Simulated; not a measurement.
# Angle-resolved view of the (100) face of WSi2 (18-atom slab), part 3 of 3

Aim: the bands that angle-resolved photoemission would see on the (100) face of WSi2 (18-atom slab), and the vacuum level. Spin–orbit coupling is left out of the bands unless a step names it.

DFT, PBE, plane-wave PAW, default files, scalar-relativistic.

So far. Step 3 (Layer-resolved bands, DOS and potential): The largest force component on a free atom is 0.028 eV/Å, so the atoms are at rest for these settings too. At the Fermi level the DOS is 9.46 states/eV a cell, and on the broadened curves W 5d holds 62 % of the total there.

## (4) Core levels by total-energy differences

System of this step: Si2W. The cell holds 36 atoms: 24 Si and 12 W. Its edges and angles: a = 6.428 Å, b = 7.830 Å, c = 24.035 Å, α = 90.0°, β = 90.0°, γ = 90.0°. It derives from Si2W. How the cell was made: stoichiometric; both faces alike. Regions: L1, 6 atoms (4 Si and 2 W); L2, 6 atoms (4 Si and 2 W); L3, 6 atoms (2 W and 4 Si); mid, 6 atoms (4 Si and 2 W); rest, 12 atoms (4 W and 8 Si). Vacuum lies along c.

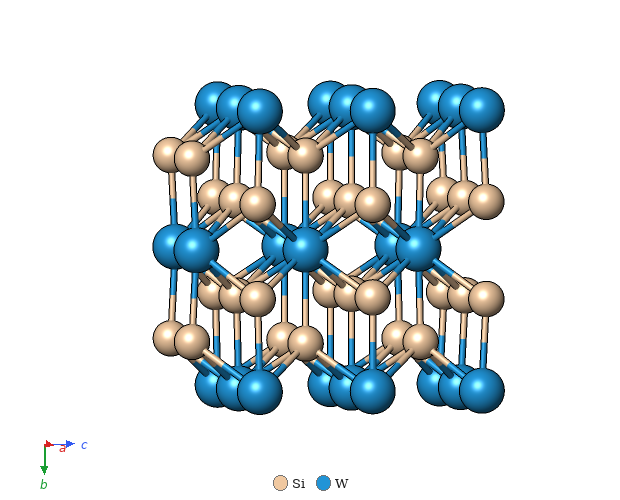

The cell of this step (silicon light orange, tungsten blue). Some periodic images of atoms are drawn too.

XPS shifts tell sites apart. Each chosen atom gets a core hole in a self-consistent pass of its own, in a cell repeated 2×1×1 to part the hole from its images.

input.yaml

```yaml
crystal:
  lattice:
    - [6.4276, 0.0, 0.0]
    - [0.0, 7.8299, 0.0]
    - [0.0, 0.0, 24.0345]
  atoms:
    - { symbol: Si, position: [0.5, 0.6732915062, 0.6675504618] }
    - { symbol: Si, position: [1.0, 0.6732915062, 0.6675504618] }
    - { symbol: Si_h, position: [0.5, 0.3267084938, 0.6675504618] }
    - { symbol: Si, position: [1.0, 0.3267084938, 0.6675504618] }
    - { symbol: W_h, position: [0.5, 1.0, 0.6622826728] }
    - { symbol: W, position: [1.0, 1.0, 0.6622826728] }
    - { symbol: Si, position: [0.25, 0.8308931818, 0.6024616127] }
    - { symbol: Si, position: [0.75, 0.8308931818, 0.6024616127] }
    - { symbol: Si_h, position: [0.25, 0.1691068182, 0.6024616127] }
    - { symbol: Si, position: [0.75, 0.1691068182, 0.6024616127] }
    - { symbol: W_h, position: [0.25, 0.5, 0.5998553887] }
    - { symbol: W, position: [0.75, 0.5, 0.5998553887] }
    - { symbol: Si, position: [0.5, 0.6653, 0.533429029] }
    - { symbol: Si, position: [1.0, 0.6653, 0.533429029] }
    - { symbol: Si_h, position: [0.5, 0.3347, 0.533429029] }
    - { symbol: Si, position: [1.0, 0.3347, 0.533429029] }
    - { symbol: W_h, position: [0.5, 1.0, 0.533429029] }
    - { symbol: W, position: [1.0, 1.0, 0.533429029] }
    - { symbol: Si, position: [0.25, 0.8347, 0.466570971] }
    - { symbol: Si, position: [0.75, 0.8347, 0.466570971] }
    - { symbol: Si, position: [0.25, 0.1653, 0.466570971] }
    - { symbol: Si, position: [0.75, 0.1653, 0.466570971] }
    - { symbol: W_h, position: [0.25, 0.5, 0.466570971] }
    - { symbol: W, position: [0.75, 0.5, 0.466570971] }
    - { symbol: W, position: [0.5, 1.0, 0.4001446113] }
    - { symbol: W, position: [1.0, 1.0, 0.4001446113] }
    - { symbol: Si, position: [0.5, 0.6691068182, 0.3975383873] }
    - { symbol: Si, position: [1.0, 0.6691068182, 0.3975383873] }
    - { symbol: Si, position: [0.5, 0.3308931818, 0.3975383873] }
    - { symbol: Si, position: [1.0, 0.3308931818, 0.3975383873] }
    - { symbol: Si, position: [0.25, 0.8267084938, 0.3324495382] }
    - { symbol: Si, position: [0.75, 0.8267084938, 0.3324495382] }
    - { symbol: Si, position: [0.25, 0.1732915062, 0.3324495382] }
    - { symbol: Si, position: [0.75, 0.1732915062, 0.3324495382] }
    - { symbol: W, position: [0.25, 0.5, 0.3377173272] }
    - { symbol: W, position: [0.75, 0.5, 0.3377173272] }
kpoints:
  mp_grid: { grid: [6, 6, 1] }
scf:
  occupations: { method: fermi_dirac, width: 0.05 }
  n_extra_bands: 14
hamiltonian:
  xc: pbe
  pseudopotentials: { kind: paw }
output:
  forces: true
  write_potential: true
  volumetric_format: []
  core_levels:
    shells: { W_h: "4f", Si_h: "2p" }
    counted_from: fermi_level
    add_spin: always
```

Run with:

```sh
dft run input.yaml --threads 4 --pin off --max-ram 14336MiB --backend cpu --events-out ev --progress --plain --runs-dir out
```

Numbers of over 12 decimals in the logs are rounded to 6 here.

Log:

```text
[...]
Crystal: 36 atoms, lattice volume = 1209.595 Å³
Basis set: ecut = 420 eV, 23627 PW (Γ), exchange–correlation on 90×108×324 points (8 copies of the dense FFT grid, shifted against one another)
Bands: 146, of which v1, the nominal top of the filled ones, is band 132 counted from 1 (131 counted from 0)
Symmetry: 1 space group operations
[...]
k-points: 20 of 36 (time reversal used)
[...]
SCF iter   1: F=—  HF=-139872.848438 eV  |F-HF|=—  |Δ(HF+E_count)|=         —  Δρ=4.99e-3  dr2=7.39e-1  ethr=1.77e-3  ⟨swp⟩=10.2  Hψ=16872  notcnv=0  defer=1
[...]
SCF iter   9: F=-139872.763474 eV  HF=-139872.763474 eV  |F-HF|=5.25e-8  |Δ(HF+E_count)|=   2.64e-7  Δρ=1.01e-6  dr2=1.44e-8  ethr=3.79e-11  ⟨swp⟩=19.6  Hψ=29213  notcnv=0
SCF 1 converged in 9 iterations: F = -139872.763474 eV  dr2 = 1.44e-8
[...]
── core hole 1/7: 2p of Si_h 2 ──
── 2p of Si_h 2: 98.906 eV over the cell without the hole, in 18 iterations ──
── core hole 2/7: 4f of W_h 4 ──
── 4f of W_h 4: 31.718 eV over the cell without the hole, in 19 iterations ──
── core hole 3/7: 2p of Si_h 8 ──
── 2p of Si_h 8: 99.157 eV over the cell without the hole, in 17 iterations ──
── core hole 4/7: 4f of W_h 10 ──
── 4f of W_h 10: 31.743 eV over the cell without the hole, in 16 iterations ──
── core hole 5/7: 2p of Si_h 14 ──
── 2p of Si_h 14: 99.337 eV over the cell without the hole, in 15 iterations ──
── core hole 6/7: 4f of W_h 16 ──
── 4f of W_h 16: 31.864 eV over the cell without the hole, in 16 iterations ──
── core hole 7/7: 4f of W_h 22 ──
── 4f of W_h 22: 31.864 eV over the cell without the hole, in 16 iterations ──
SCF converged after 9 iterations
Free energy (F): -139872.763474 eV
[...]
Internal energy: -139872.602400 eV  (E = F + TS)
E sigma→0 (E₀):  -139872.682937 eV
Entropy (-TS):   -0.161074 eV (-4.474 meV/atom)
Fermi energy:    3.671891 eV
[...]
--- Forces (eV/Å), atoms counted from 1 ---
  atom   1  Si       0.00000012    -0.01168543    -0.00328762
  atom   2  Si      -0.00000013    -0.01169597    -0.00330303
  atom   3  Si_h     0.00000011     0.01168565    -0.00328806
  atom   4  Si      -0.00000013     0.01169620    -0.00330348
  atom   5  W_h     -0.00000002     0.00000042    -0.02828389
  atom   6  W       -0.00000000     0.00000040    -0.02830150
  atom   7  Si      -0.00000630    -0.00596689    -0.00373551
  atom   8  Si       0.00000632    -0.00596709    -0.00373474
  atom   9  Si_h    -0.00000629     0.00596736    -0.00373670
  atom  10  Si       0.00000632     0.00596755    -0.00373594
  atom  11  W_h     -0.00003550    -0.00000196     0.01145188
  atom  12  W        0.00003555    -0.00000196     0.01145362
  atom  13  Si      -0.00000057     0.23981984     0.15332481
  atom  14  Si       0.00000054     0.23981484     0.15334114
  atom  15  Si_h    -0.00000055    -0.23982113     0.15332563
  atom  16  Si       0.00000054    -0.23981612     0.15334199
  atom  17  W_h     -0.00000153     0.00000306    -0.14178354
  atom  18  W        0.00000148     0.00000303    -0.14175634
  atom  19  Si       0.00000476    -0.23981101    -0.15333116
  atom  20  Si      -0.00000470    -0.23981062    -0.15333282
  atom  21  Si       0.00000479     0.23981034    -0.15332971
  atom  22  Si      -0.00000475     0.23980996    -0.15333137
  atom  23  W_h      0.00000677     0.00000056     0.14173432
  atom  24  W       -0.00000672     0.00000052     0.14173166
  atom  25  W        0.00000303    -0.00000103    -0.01142342
  atom  26  W       -0.00000314    -0.00000115    -0.01143473
  atom  27  Si       0.00000066     0.00595487     0.00374191
  atom  28  Si      -0.00000068     0.00595578     0.00374161
  atom  29  Si       0.00000068    -0.00595430     0.00374100
  atom  30  Si      -0.00000068    -0.00595514     0.00374067
  atom  31  Si      -0.00000018     0.01168242     0.00328950
  atom  32  Si       0.00000022     0.01168319     0.00329072
  atom  33  Si      -0.00000016    -0.01168197     0.00328918
  atom  34  Si       0.00000020    -0.01168277     0.00329040
  atom  35  W        0.00000282    -0.00000033     0.02831243
  atom  36  W       -0.00000282    -0.00000033     0.02831424
  max |Σ_I F_I| component: 2.32e-5 eV/Å
--- Band table (eV; the first three rows and the last of 20) ---
  k-point 0: bands = [... 128 lower, 3.2293, 3.7117, 3.8672, 3.8672, 3.9253, 4.0109, 4.0137, 4.1200, ... 10 higher]
  k-point 1: bands = [... 128 lower, 3.2669, 3.4586, 3.8789, 3.9090, 3.9090, 3.9437, 4.2453, 4.3589, ... 10 higher]
  k-point 2: bands = [... 128 lower, 3.5958, 3.5958, 3.6244, 3.8916, 3.9706, 3.9706, 4.4590, 4.6106, ... 10 higher]
  k-point 19: bands = [... 128 lower, 3.0043, 3.0043, 3.0043, 3.0043, 3.6817, 3.6817, 3.6817, 3.6817, ... 10 higher]
--- Core levels from the Fermi level (as output.core_levels.counted_from types it; a hole's nearest image at 6.4 Å) ---
  the holes have spin, as output.core_levels.add_spin types it
  atom         alike  shell      binding/eV   shift/eV difference/eV images/eV   SCF
  Si_h 2           1     2p          98.906     +0.000        98.906         –    18
  W_h 4            1     4f          31.718     +0.000        31.718         –    19
  Si_h 8           1     2p          99.157     +0.252        99.157         –    17
  W_h 10           1     4f          31.743     +0.025        31.743         –    16
  Si_h 14          1     2p          99.337     +0.431        99.337         –    15
  W_h 16           1     4f          31.864     +0.146        31.864         –    16
  W_h 22           1     4f          31.864     +0.146        31.864         –    16
  the dataset of Si_h with a 2p hole: scattering error 0.000 eV (0.000 eV in the local channel); free atom: scalar-relativistic, large and small components
  the two lines of Si_h's 2p: 2p1/2 +0.408 eV and 2p3/2 -0.204 eV off its levels, 1 : 2 in strength
  the dataset of W_h with a 4f hole: scattering error 0.074 eV; outside its bounds: its channels together can move a line by 0.076 eV; free atom: scalar-relativistic, large and small components
  the two lines of W_h's 4f: 4f5/2 +1.218 eV and 4f7/2 -0.914 eV off its levels, 3 : 4 in strength
```

Wall time 2.6 h (4 threads of AMD EPYC (Zen 3), shared host); peak memory 7.1 GiB.

Numbers from this step:

```yaml
free_energy: -139872.7635 eV
energy_at_zero_smearing: -139872.6829 eV
smearing_term_ts: 0.1611 eV
symmetry_operations: 1
```

Levels are total-energy differences with one electron taken from the core. The electron goes to the Fermi level, so the difference is a binding energy from E_F. The hole's nearest image is 6.4 Å away.

| atom | region | shell | level (eV) | shift (eV) | j lines (eV) | doubts |
| --- | --- | --- | --- | --- | --- | --- |
| Si3 | layer 1 | 2p | 98.91 | -0.43 | 99.31 / 98.70 | - |
| W5 | layer 1 | 4f | 31.72 | -0.15 | 32.94 / 30.80 | dataset error 0.07 eV |
| Si9 | layer 2 | 2p | 99.16 | -0.18 | 99.57 / 98.95 | - |
| W11 | layer 2 | 4f | 31.74 | -0.12 | 32.96 / 30.83 | dataset error 0.07 eV |
| Si15 | layer 3 | 2p | 99.34 | +0.00 | 99.74 / 99.13 | - |
| W17 | layer 3 | 4f | 31.86 | -0.00 | 33.08 / 30.95 | dataset error 0.07 eV |
| W23 | middle | 4f | 31.86 | +0.00 | 33.08 / 30.95 | dataset error 0.07 eV |

Levels of p, d and f shells are means over their two j lines, weighted by degeneracy; the splitting comes from the atom's own solve. Shifts count from the last listed atom of each element.

The Si 2p lines of the listed atoms alone (other atoms of the cell aren't counted), as Gaussians 0.8 eV wide, no depth weighting. Table of intensity by Si 2p level; read off at these points:

| Si 2p level (eV) | intensity (%) |
| --- | --- |
| 97.40 | 0.0219 |
| 97.60 | 0.181 |
| 97.80 | 1.07 |
| 98.00 | 4.57 |
| 98.20 | 14.4 |
| 98.40 | 33.8 |
| 98.60 | 60.9 |
| 98.80 | 86.4 |
| 99.00 | 99.4 |
| 99.05 | 100.0 |
| 99.20 | 95.8 |
| 99.40 | 80.4 |
| 99.60 | 60.6 |
| 99.80 | 40.6 |
| 100.00 | 22.8 |
| 100.20 | 10.2 |
| 100.40 | 3.42 |
| 100.60 | 0.848 |
| 100.80 | 0.153 |
| 101.00 | 0.0198 |
| 101.20 | 0.00183 |

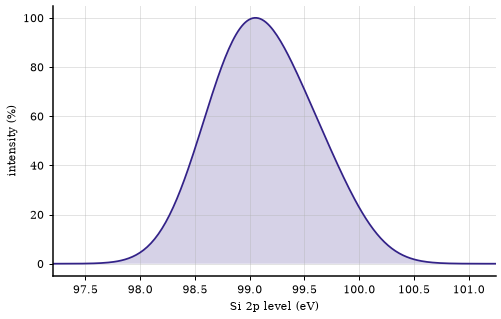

Intensity against Si 2p level.

The W 4f lines of the listed atoms alone (other atoms of the cell aren't counted), as Gaussians 0.3 eV wide, no depth weighting. The intensity by W 4f level; read off at these points:

| W 4f level (eV) | intensity (%) |
| --- | --- |
| 30.250 | 0.00328 |
| 30.500 | 2.81 |
| 30.750 | 66.7 |
| 30.895 | 100.0 |
| 31.000 | 73.9 |
| 31.250 | 3.83 |
| 31.500 | 0.00559 |
| 31.750 | 0 |
| 32.000 | 0 |
| 32.250 | 0 |
| 32.500 | 0.0952 |
| 32.750 | 14.2 |
| 33.000 | 74.5 |
| 33.250 | 21.0 |
| 33.500 | 0.206 |
| 33.750 | 0 |

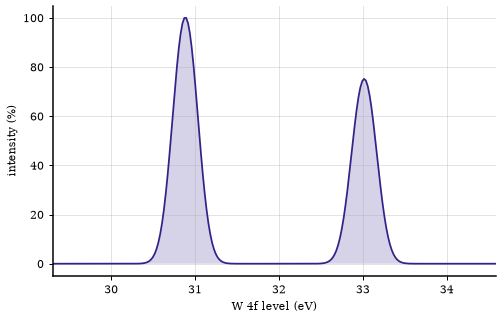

Intensity, plotted against W 4f level.

## (5) Summary of results

* work function: 4.91 eV
* W 5d centre of the filled part above −10 eV, from the plotted curve, layer 1: -2.30 eV
* W 5d centre of the filled part above −10 eV, from the plotted curve, layer 3: -3.04 eV
* W 5d centre of the filled part above −10 eV, from the plotted curve, middle: -3.04 eV
* Si core shifts among the listed atoms, from the last listed one: -0.43 to +0.00 eV
* W core shifts among the listed atoms, from the last listed one: -0.15 to +0.00 eV

What this shows: The Fermi level of the (100) face of WSi2 (18-atom slab) lies 4.91 eV below the vacuum. Only the strongest levels a point were stored, too few to count surface states. Core shifts: Si -0.43 to +0.00 eV; W -0.15 to +0.00 eV. Among the sites run, the most bound Si 2p level is that of Si15 (layer 3), bonded to 5 W and 5 Si; the least bound, 0.43 eV shallower, that of Si3 (layer 1), bonded to 3 W and 3 Si. That is the order that electronegative neighbours give as a rule, though screening of the hole enters too. At 21.2 eV the valence spectrum has its highest listed peaks within 10.8 eV at 0.5 eV (W 5d) and 2.1 eV (W 5d). At 1486.7 eV the valence spectrum has its highest listed peaks within 13 eV at 0.5 eV (W 5d) and 2.1 eV (W 5d). The shell named is the one with most of the intensity, cross sections included, not always the one with most states there. Spin–orbit coupling is left out, which matters for the heavy atoms here. The slab's own atoms span 8.1 Å, so bulk bands appear as a few quantum-well levels, and states of the two faces can mix.

[Logs are printed without paths, hosts, clocks, repeated set-up lines and the standing remarks that a program may print on its own settings, such as how far it seeks lower states.]

[Hosts, paths, dates, database ids (printed as entryN), source tags and the programs' standing remarks are cut or masked in the printed files.]

[Maps of the electrostatic potential energy from the program leave out the sawtooth potential of an applied field or a dipole correction, so their vacuum need not be flat; work functions include it.]
